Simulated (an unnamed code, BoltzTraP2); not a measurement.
**Strain and the band edges of CdTe**

Wanted: volume and shear deformation potentials of CdTe, with elastic constants from the same runs. The cell was relaxed beforehand at this level; its volume lies 9.5 % under that of the starting entry.

Main program and level: unnamed code; DFT LDA, scalar-relativistic, plane waves, PAW.

### Step 1. The structure

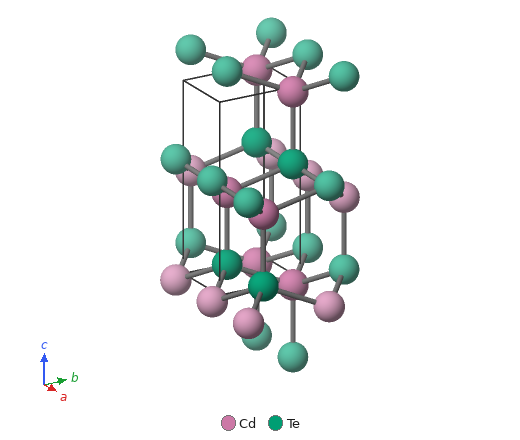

Start, viewed slightly off an axis; cadmium pink, tellurium teal. 2×1×1 cells are drawn. Some periodic images of atoms are drawn too.

### Step 2. Tight relaxation

The runs that follow take small differences, which need a base closer to rest than an ordinary relaxation gives.

input.yaml reads:

```yaml
crystal:
  lattice:
    - [2.2619565409, -3.918078387, 0.0]
    - [2.2619565409, 3.918078387, 0.0]
    - [0.0, 0.0, 7.427945433]
  atoms:
    - { symbol: Cd, position: [0.1665014367, 0.8334985633, -0.0004348656] }
    - { symbol: Cd, position: [0.8334985633, 0.1665014367, 0.4995651344] }
    - { symbol: Te, position: [0.8331961063, 0.1668038937, 0.1254348656] }
    - { symbol: Te, position: [0.1668038937, 0.8331961063, 0.6254348656] }
kpoints:
  mp_grid: { grid: [9, 9, 4] }
hamiltonian:
  xc: lda
scf:
  occupations: { method: fixed }
output:
  forces: true
  stress: true
  eigenvalues: true
relax:
  adjacent_minimum: "off"
  f_tol: 0.001
  max_steps: 60
  cell: { stress_tol: 0.01 }
```

Launch:

```sh
> dft run input.yaml --threads 2 --pin off --max-ram 5120MiB --backend cpu --events-out ev --progress --plain --runs-dir out
```

Numbers of over 12 decimals in the logs are rounded to 6 here.

What it wrote:

```text
Engine: dft, x86_64-unknown-linux-gnu
Pseudopotentials: kind: paw
Pseudopotential: Cd, paw, valence charge 20, recommended cutoff 420 eV (normal), Cd.paw
Pseudopotential: Te, paw, valence charge 16, recommended cutoff 420 eV (normal), Te.paw
Functional definition: SPW92
  exchange = slater_x
  correlation = pw_c
Crystal: 4 atoms, lattice volume = 131.661 Å³
Basis set: ecut = 420 eV, 2563 PW (Γ)
[...]
cell:  # Å, volume = 131.6607 Å³
    - [2.2619565409, -3.918078387, 0.0]
    - [2.2619565409, 3.918078387, 0.0]
    - [0.0, 0.0, 7.427945433]
  atoms:
    - { symbol: Cd, position: [0.166501, 0.8334985633, -0.000434866] }
    - { symbol: Cd, position: [0.8334985633, 0.166501, 0.499565] }
    - { symbol: Te, position: [0.8331961063, 0.166804, 0.125435] }
    - { symbol: Te, position: [0.166804, 0.8331961063, 0.6254348656] }
[key lines of the parts left out:]
SCF converged after 6 iterations
Free energy (F): -29891.607306 eV
Fermi energy:    7.641617 eV
P = ⅓ Tr σ = -0.0050 GPa (-0.050 kbar)
```

The job ended after 26 s (2 threads of Intel Xeon Platinum 8488C (Sapphire Rapids), shared host; peak memory 0.64 GiB; 52 s of CPU time).

Little changed from the start: no atom moved by 0.005 Å and no cell edge by 0.1 %.

Numbers from this step:

```
free energy                         : -29891.6073 eV
pressure                            : -0.005025 GPa
energy per atom                     : -7472.9018 eV
volume per atom                     : 32.92 Å³
VBM k                               : 0, 0, 0
CBM k                               : 0, 0, 0
gap on the ground-state mesh        : 0.6533 eV
direct gap on the ground-state mesh : 0.6533 eV
```

### Step 3. Effective masses

Central differences along 13 directions give the curvature at each extremum. Two step lengths are used, which the caption names.

input.yaml, the sections that differ from step 2:

```yaml
scf:
  occupations: { method: gaussian, width: 0.01 }
  n_extra_bands: 10
output:
  eigenvalues: true
  eigenstates:
    kpoints:
      - [0.0, 0.0, 0.0]
      - [0.002880013, 0.002880013, 0.0]
      - [-0.004988652, 0.004988652, 0.0]
      - [0.0, 0.0, 0.009457554]
      - [-0.001491034, 0.005563986, 0.0]
      - [0.005563986, -0.001491034, 0.0]
      - [0.002036476, 0.002036476, 0.0066875]
      - [0.002036476, 0.002036476, -0.0066875]
      [... 98 more points cut here ...]
checkpoint:
  read: start.run
  write: ck
  compress: false
  write_wavefunctions: false
  write_every: 100000
# crystal, kpoints, hamiltonian: as in step 2
# relax: removed
```

What it wrote:

```text
[...]
Crystal: 4 atoms, lattice volume = 131.661 Å³
Basis set: ecut = 420 eV, 2563 PW (Γ)
Bands: 46, of which v1, the nominal top of the filled ones, is band 36 counted from 1 (35 counted from 0)
Symmetry: 4 space group operations
[...]
k-points: 75 of 324 (time reversal used)
[...]
--- Band table (eV; the first three rows and the last of 75) ---
  k-point 0: bands = [... 32 lower, 6.7854, 7.5543, 7.6406, 7.6416, 8.2949, 9.1459, 12.0772, 12.0797, ... 6 higher]
  k-point 1: bands = [... 32 lower, 6.8956, 6.8962, 7.4975, 7.4984, 9.2741, 9.3182, 12.0696, 12.2006, ... 6 higher]
  k-point 2: bands = [... 32 lower, 7.1807, 7.1807, 7.1814, 7.1814, 9.5625, 9.5625, 12.5577, 12.5577, ... 6 higher]
  k-point 74: bands = [... 32 lower, 6.0765, 6.0765, 6.1792, 6.1792, 9.7843, 9.7843, 11.3669, 11.3669, ... 6 higher]
[key lines of the parts left out:]
SCF converged after 3 iterations
Free energy (F): -29891.607306 eV
Fermi energy:    7.968250 eV
```

The job ended after 25 s (2 threads; peak memory 0.63 GiB; 50 s of CPU time).

Numbers from this step:

* gap: 0.6533 eV
* least direct gap at the extrema: 0.6533 eV

Principal masses from central differences at 0.008 and 0.03 1/Å; none where several bands meet, where no mass tensor could be fitted or where the gap at the point is too small for a parabola. Band extrema:

```
      band  point  k1  k2  k3  valleys in the zone  degeneracy  E - E_VBM (eV)  direct gap there (eV)  m1 (m_e)  m2 (m_e)  m3 (m_e)  DOS mass of one valley (m_e)  conductivity mass (m_e)  non-parabolicity (1/eV)
conduction      Γ   0   0   0                    1           1          0.6533                 0.6533    0.0525     0.056    0.0561                        0.0548                   0.0548                      1.4
   valence      Γ   0   0   0                    1           2               0                 0.6533         -         -         -                             -                        -                        -
```

The refined gap is 0.653 eV, within a few meV of the value on the ground-state mesh. Spin–orbit coupling is left out, and with these heavy atoms it can move the edges and change the masses.

### Step 4. Strained cell: uniform, +0.5 %

Uniform scaling of the cell gives the volume potentials and the stiffness against it.

The cell differs from the one that the last finished run ended in (a 4.524 → 4.547 Å, b 4.524 → 4.547 Å, c 7.428 → 7.465 Å).

input.yaml reads:

```yaml
crystal:
  lattice:
    - [2.2732663236, -3.9376687789, 0.0]
    - [2.2732663236, 3.9376687789, 0.0]
    - [0.0, 0.0, 7.4650851602]
  atoms:
    - { symbol: Cd, position: [0.1665014367, 0.8334985633, -0.0004348656] }
    - { symbol: Cd, position: [0.8334985633, 0.1665014367, 0.4995651344] }
    - { symbol: Te, position: [0.8331961063, 0.1668038937, 0.1254348656] }
    - { symbol: Te, position: [0.1668038937, 0.8331961063, 0.6254348656] }
kpoints:
  mp_grid: { grid: [6, 6, 4] }
hamiltonian:
  xc: lda
scf:
  occupations: { method: gaussian, width: 0.01 }
  n_extra_bands: 8
output:
  forces: true
  stress: true
  eigenvalues: true
  eigenstates: { kpoints: [[0.0, 0.0, 0.0], [0.0, 0.0, 0.0]] }
  write_potential: true
  volumetric_format: npy
relax:
  adjacent_minimum: "off"
  f_tol: 0.002
  max_steps: 30
```

What it wrote:

```text
[...]
--- Relaxed structure (2 steps of the walk, 2 accepted, 0 SCFs on fresh bases) ---
  F+E_penalty+E_count = -29891.59606291 eV   max|allowed force component| = 5.116e-4 eV/Å
  atoms:
    - { symbol: Cd, position: [0.166501, 0.8334985633, -0.0004348656] }
    - { symbol: Cd, position: [0.8334985633, 0.166501, 0.499565] }
    - { symbol: Te, position: [0.8331961063, 0.166804, 0.1254348656] }
    - { symbol: Te, position: [0.166804, 0.8331961063, 0.6254348656] }
[key lines of the parts left out:]
SCF converged after 3 iterations
Free energy (F): -29891.596063 eV
Fermi energy:    7.727652 eV
P = ⅓ Tr σ = -0.6578 GPa (-6.578 kbar)
```

The job ended after 11 s (2 threads; peak memory 0.53 GiB).

No atom moved by 0.005 Å in the relaxation.

From the run's Fermi level; bands 1 to 36 are filled. Levels at the listed points:

```
k1  k2  k3  band 34 (eV)  band 35 (eV)  band 36 (eV)  band 37 (eV)  band 38 (eV)  band 39 (eV)
 0   0   0        -0.388       -0.3032       -0.3022        0.3022         1.189         4.143
 0   0   0        -0.388       -0.3032       -0.3022        0.3022         1.189         4.143
```

The pressure is -0.66 GPa.

### Step 5. Strained cell: uniform, -0.5 %

The same strain reversed: the difference of the two runs gives the linear term.

The cell differs from the one that the last finished run ended in (a 4.547 → 4.502 Å, b 4.547 → 4.502 Å, c 7.465 → 7.391 Å).

input.yaml, as its differences from that of step 4:

```diff
@@ -2,5 +2,5 @@
   lattice:
-    - [2.2732663236, -3.9376687789, 0.0]
-    - [2.2732663236, 3.9376687789, 0.0]
-    - [0.0, 0.0, 7.4650851602]
+    - [2.2506467582, -3.8984879951, 0.0]
+    - [2.2506467582, 3.8984879951, 0.0]
+    - [0.0, 0.0, 7.3908057058]
   atoms:
```

What it wrote:

```text
[...]
Crystal: 4 atoms, lattice volume = 129.696 Å³
Basis set: ecut = 420 eV, 2539 PW (Γ)
Bands: 44, of which v1, the nominal top of the filled ones, is band 36 counted from 1 (35 counted from 0)
Symmetry: 4 space group operations
[...]
k-points: 39 of 144 (time reversal used)
[...]
--- Relaxed structure (3 steps of the walk, 3 accepted, 0 SCFs on fresh bases) ---
  F+E_penalty+E_count = -29891.59573757 eV   max|allowed force component| = 3.018e-4 eV/Å
  atoms:
    - { symbol: Cd, position: [0.166629, 0.833371, -0.000508232] }
    - { symbol: Cd, position: [0.833371, 0.166629, 0.499492] }
    - { symbol: Te, position: [0.833314, 0.166686, 0.125508] }
    - { symbol: Te, position: [0.166686, 0.833314, 0.625508] }
[key lines of the parts left out:]
SCF converged after 4 iterations
Free energy (F): -29891.595738 eV
Fermi energy:    8.217420 eV
P = ⅓ Tr σ = 0.7218 GPa (7.218 kbar)
```

Wall time 18 s (2 threads); peak memory 0.52 GiB.

Hardly anything moved in the relaxation; the energy changed by under 0.2 meV an atom.

From the run's Fermi level; bands 1 to 36 are filled. Levels at the listed points:

```
k1  k2  k3  band 34 (eV)  band 35 (eV)  band 36 (eV)  band 37 (eV)  band 38 (eV)  band 39 (eV)
 0   0   0       -0.4412       -0.3501       -0.3496        0.3496         1.165         4.073
 0   0   0       -0.4412       -0.3501       -0.3496        0.3496         1.165         4.073
```

The pressure is 0.72 GPa.

### Step 6. Strained cell: along x, +0.5 %

A stretch along x gives the potentials and stresses for that axis.

The cell differs from the one that the last finished run ended in (a 4.502 → 4.530 Å, b 4.502 → 4.530 Å, c 7.391 → 7.428 Å, γ 120.0 → 119.8°).

input.yaml, as its differences from that of step 5:

```diff
@@ -2,5 +2,5 @@
   lattice:
-    - [2.2506467582, -3.8984879951, 0.0]
-    - [2.2506467582, 3.8984879951, 0.0]
-    - [0.0, 0.0, 7.3908057058]
+    - [2.2732663236, -3.918078387, 0.0]
+    - [2.2732663236, 3.918078387, 0.0]
+    - [0.0, 0.0, 7.427945433]
   atoms:
```

What it wrote:

```text
[...]
Crystal: 4 atoms, lattice volume = 132.319 Å³
Basis set: ecut = 420 eV, 2579 PW (Γ)
Bands: 44, of which v1, the nominal top of the filled ones, is band 36 counted from 1 (35 counted from 0)
Symmetry: 4 space group operations
[...]
k-points: 39 of 144 (time reversal used)
[...]
--- Relaxed structure (4 steps of the walk, 4 accepted, 0 SCFs on fresh bases) ---
  F+E_penalty+E_count = -29891.59955753 eV   max|allowed force component| = 9.395e-5 eV/Å
  atoms:
    - { symbol: Cd, position: [0.166482, 0.833518, -0.000207932] }
    - { symbol: Cd, position: [0.833518, 0.166482, 0.499792] }
    - { symbol: Te, position: [0.832466, 0.167534, 0.125208] }
    - { symbol: Te, position: [0.167534, 0.832466, 0.625208] }
[key lines of the parts left out:]
SCF converged after 3 iterations
Free energy (F): -29891.599558 eV
Fermi energy:    7.891818 eV
P = ⅓ Tr σ = -0.2191 GPa (-2.191 kbar)
```

Run time: 23 s. Hardware: 2 threads; peak memory 0.52 GiB; 45 s of CPU time.

Step by step:

```
step  energy less that of the first step (eV)  largest force component (eV/Å)
   1                                   0.0000                          0.0306
   2                                  -0.0001                          0.0248
   3                                  -0.0002                          0.0001
   4                                  -0.0002                          0.0001
```

The run keeps the 4 symmetry operations that it works with, so distortions that break them were not tested.

The relaxed structure:

```cif
data_structure
_symmetry_space_group_name_H-M 'P 1'
_symmetry_Int_Tables_number 1
_cell_length_a 4.5298
_cell_length_b 4.5298
_cell_length_c 7.4279
_cell_angle_alpha 90.000
_cell_angle_beta 90.000
_cell_angle_gamma 119.755
_cell_volume 132.32
loop_
_atom_site_label
_atom_site_type_symbol
_atom_site_fract_x
_atom_site_fract_y
_atom_site_fract_z
_atom_site_occupancy
Cd1 Cd 0.16648 0.83352 0.99979 1
Cd2 Cd 0.83352 0.16648 0.49979 1
Te3 Te 0.83247 0.16753 0.12521 1
Te4 Te 0.16753 0.83247 0.62521 1
```

From the run's Fermi level; bands 1 to 36 are filled. Levels at the listed points:

```
k1  k2  k3  band 34 (eV)  band 35 (eV)  band 36 (eV)  band 37 (eV)  band 38 (eV)  band 39 (eV)
 0   0   0       -0.4001       -0.3353        -0.316         0.316         1.157          4.09
 0   0   0       -0.4001       -0.3353        -0.316         0.316         1.157          4.09
```

First to last step the energy falls by 0.000 eV; the largest move, 0.006 Å, is that of Te3 and 1 other atom alike.

### Step 7. Strained cell: along x, -0.5 %

The opposite sign, so that central differences cancel the even orders.

The cell differs from the one that the last finished run ended in (a 4.530 → 4.518 Å, b 4.530 → 4.518 Å, γ 119.8 → 120.3°).

input.yaml, as its differences from that of step 6:

```diff
@@ -2,4 +2,4 @@
   lattice:
-    - [2.2732663236, -3.918078387, 0.0]
-    - [2.2732663236, 3.918078387, 0.0]
+    - [2.2506467582, -3.918078387, 0.0]
+    - [2.2506467582, 3.918078387, 0.0]
     - [0.0, 0.0, 7.427945433]
```

What it wrote:

```text
[...]
Crystal: 4 atoms, lattice volume = 131.002 Å³
Basis set: ecut = 420 eV, 2555 PW (Γ)
Bands: 44, of which v1, the nominal top of the filled ones, is band 36 counted from 1 (35 counted from 0)
Symmetry: 4 space group operations
[...]
k-points: 39 of 144 (time reversal used)
[...]
--- Relaxed structure (5 steps of the walk, 5 accepted, 0 SCFs on fresh bases) ---
  F+E_penalty+E_count = -29891.59939067 eV   max|allowed force component| = 4.098e-4 eV/Å
  atoms:
    - { symbol: Cd, position: [0.166986, 0.833014, -0.000747674] }
    - { symbol: Cd, position: [0.833014, 0.166986, 0.499252] }
    - { symbol: Te, position: [0.834349, 0.165651, 0.125748] }
    - { symbol: Te, position: [0.165651, 0.834349, 0.625748] }
[key lines of the parts left out:]
SCF converged after 4 iterations
Free energy (F): -29891.599391 eV
Fermi energy:    8.058011 eV
P = ⅓ Tr σ = 0.2353 GPa (2.353 kbar)
```

Run time: 29 s. Hardware: 2 threads; peak memory 0.54 GiB; 57 s of CPU time.

The steps of the relaxation:

```
step  energy less that of the first step (eV)  largest force component (eV/Å)
   1                                   0.0000                          0.0329
   2                                  -0.0001                          0.0288
   3                                  -0.0003                          0.0011
   4                                  -0.0003                          0.0011
   5                                  -0.0003                          0.0004
```

Forces are held to the 4 operations that the run works with; a distortion that breaks them can't arise in this run.

The relaxed structure:

```
Cd Te
1.0
     2.25065   -3.91808    0.00000
     2.25065    3.91808    0.00000
     0.00000    0.00000    7.42795
Cd Te
2 2
Direct
  0.16699 0.83301 0.99925
  0.83301 0.16699 0.49925
  0.83435 0.16565 0.12575
  0.16565 0.83435 0.62575
```

From the run's Fermi level; bands 1 to 36 are filled. Levels at the listed points:

```
k1  k2  k3  band 34 (eV)  band 35 (eV)  band 36 (eV)  band 37 (eV)  band 38 (eV)  band 39 (eV)
 0   0   0       -0.4385       -0.3458       -0.3256        0.3256         1.187          4.08
 0   0   0       -0.4385       -0.3458       -0.3256        0.3256         1.187          4.08
```

### Step 8. Strained cell: along y, +0.5 %

A stretch along y gives the potentials and stresses for that axis.

The cell differs from the one that the last finished run ended in (a 4.518 → 4.541 Å, b 4.518 → 4.541 Å).

input.yaml, as its differences from that of step 7:

```diff
@@ -2,4 +2,4 @@
   lattice:
-    - [2.2506467582, -3.918078387, 0.0]
-    - [2.2506467582, 3.918078387, 0.0]
+    - [2.2619565409, -3.9376687789, 0.0]
+    - [2.2619565409, 3.9376687789, 0.0]
     - [0.0, 0.0, 7.427945433]
```

What it wrote:

```text
[...]
Crystal: 4 atoms, lattice volume = 132.319 Å³
Basis set: ecut = 420 eV, 2583 PW (Γ)
Bands: 44, of which v1, the nominal top of the filled ones, is band 36 counted from 1 (35 counted from 0)
Symmetry: 4 space group operations
[...]
k-points: 39 of 144 (time reversal used)
[...]
--- Relaxed structure (4 steps of the walk, 4 accepted, 0 SCFs on fresh bases) ---
  F+E_penalty+E_count = -29891.59954614 eV   max|allowed force component| = 7.382e-4 eV/Å
  atoms:
    - { symbol: Cd, position: [0.167030, 0.832970, -0.00020545] }
    - { symbol: Cd, position: [0.832970, 0.167030, 0.499795] }
    - { symbol: Te, position: [0.834364, 0.165636, 0.125205] }
    - { symbol: Te, position: [0.165636, 0.834364, 0.625205] }
[key lines of the parts left out:]
SCF converged after 3 iterations
Free energy (F): -29891.599546 eV
Fermi energy:    7.891826 eV
P = ⅓ Tr σ = -0.2192 GPa (-2.192 kbar)
```

Wall time 27 s (2 threads); peak memory 0.53 GiB; 53 s of CPU time.

From the run's Fermi level; bands 1 to 36 are filled. Levels at the listed points:

```
k1  k2  k3  band 34 (eV)  band 35 (eV)  band 36 (eV)  band 37 (eV)  band 38 (eV)  band 39 (eV)
 0   0   0       -0.4001       -0.3354        -0.316         0.316         1.157         4.089
 0   0   0       -0.4001       -0.3354        -0.316         0.316         1.157         4.089
```

### Step 9. Strained cell: along y, -0.5 %

The opposite sign, so that central differences cancel the even orders.

The cell differs from the one that the last finished run ended in (a 4.541 → 4.507 Å, b 4.541 → 4.507 Å, γ 120.3 → 119.8°).

input.yaml, as its differences from that of step 8:

```diff
@@ -2,4 +2,4 @@
   lattice:
-    - [2.2619565409, -3.9376687789, 0.0]
-    - [2.2619565409, 3.9376687789, 0.0]
+    - [2.2619565409, -3.8984879951, 0.0]
+    - [2.2619565409, 3.8984879951, 0.0]
     - [0.0, 0.0, 7.427945433]
```

What it wrote:

```text
[...]
Crystal: 4 atoms, lattice volume = 131.002 Å³
Basis set: ecut = 420 eV, 2551 PW (Γ)
Bands: 44, of which v1, the nominal top of the filled ones, is band 36 counted from 1 (35 counted from 0)
Symmetry: 4 space group operations
[...]
k-points: 39 of 144 (time reversal used)
[...]
--- Relaxed structure (4 steps of the walk, 4 accepted, 0 SCFs on fresh bases) ---
  F+E_penalty+E_count = -29891.59939644 eV   max|allowed force component| = 1.337e-4 eV/Å
  atoms:
    - { symbol: Cd, position: [0.166469, 0.833531, -0.000742723] }
    - { symbol: Cd, position: [0.833531, 0.166469, 0.499257] }
    - { symbol: Te, position: [0.832438, 0.167562, 0.125743] }
    - { symbol: Te, position: [0.167562, 0.832438, 0.625743] }
[key lines of the parts left out:]
SCF converged after 3 iterations
Free energy (F): -29891.599396 eV
Fermi energy:    8.057908 eV
P = ⅓ Tr σ = 0.2354 GPa (2.354 kbar)
```

It took 23 s on 2 threads; peak memory 0.53 GiB.

From the run's Fermi level; bands 1 to 36 are filled. Levels at the listed points:

```
k1  k2  k3  band 34 (eV)  band 35 (eV)  band 36 (eV)  band 37 (eV)  band 38 (eV)  band 39 (eV)
 0   0   0       -0.4383       -0.3455       -0.3258        0.3258         1.187         4.082
 0   0   0       -0.4383       -0.3455       -0.3258        0.3258         1.187         4.082
```

(Continued in part 2 of 2.)

[Launcher and loader lines and one remark on files are left out of these logs.]

[Logs are printed without paths, hosts, clocks, repeated set-up lines and the standing remarks that a program may print on its own settings, such as how far it seeks lower states.]

[Hosts, paths, dates, database ids (printed as entryN), source tags and the programs' standing remarks are cut or masked in the printed files.]
